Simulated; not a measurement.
# How the field shapes the ¹⁷O line of SnO₂

SnO₂, hexagonal, space group P6₃/mmc (No. 194). The field gradients at the nuclei come from a PBEsol calculation by the program. ¹⁷O has spin 5/2. Drawn is its central transition under fast spinning, to second order in the quadrupolar coupling, with 2.2 ppm of broadening; dotted lines mark the isotropic shift.

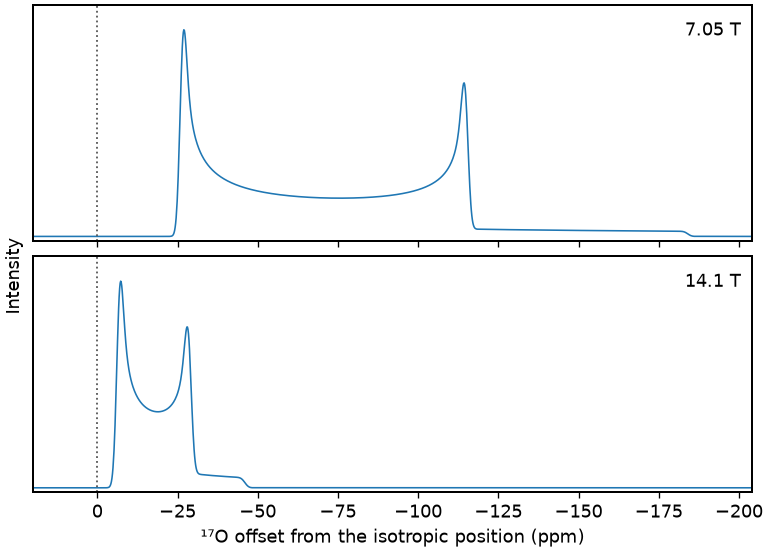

| site | neighbours | atoms in the computed cell | C_Q (MHz) | η |
| --- | --- | --- | --- | --- |
| O | three Sn at 2.11 Å | 4 | 4.51 | 0.00 |

The steps and horns of the line aren't separate sites; they belong to crystallites turned differently against the field. The second-order effect pulls the line to the right of its isotropic position, the centre of gravity of O by 73.6 ppm at 7.05 T and by 18.4 ppm at 14.1 T. In ppm it falls with the square of the field, so the line also narrows by the same factor, 4.0. SnO₂ normally takes another structure (P4₂/mnm).

Cost of the run (SCF and fields at the nuclei, PBEsol, SnO2, 6 atoms, k-mesh 12×12×4, cutoff 420 eV): 3.1 s of wall time on 4 threads of Arm Neoverse V1, shared host.
